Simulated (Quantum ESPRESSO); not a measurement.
# The crystal structure of CuCl

Nantokite (CuCl), cubic, space group F4̄3m (No. 216), with a = 5.203 Å. Cell and atoms were relaxed with LDA in Quantum ESPRESSO.

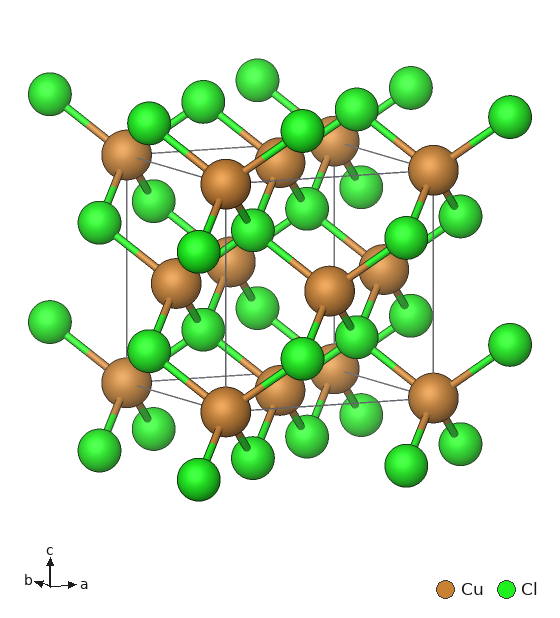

The frame is the conventional cell. Atoms beyond the cell are drawn where they complete the neighbours of those inside.

## Exercises

1. How many Cl atoms surround each Cu, and how are they arranged?
2. And seen from Cl: to which atoms is it bound?
3. Which formula do these two numbers give?

## Answers

1. Four Cl, at the corners of a regular tetrahedron, 2.25 Å away.
2. To four Cu.
3. Each Cu has 4 bonds to Cl and each Cl has 4 to Cu, so there is 4/4 = 1 Cl for each Cu: CuCl.

Measured cost: 33 s on 4 MPI ranks of Arm Neoverse V1, shared host (Quantum ESPRESSO's pw.x, cell relaxation, LDA, CuCl, 2 atoms, k-mesh 8×8×8, cutoff 612.3 eV).

[This study's Quantum ESPRESSO runs used version 7.5.]
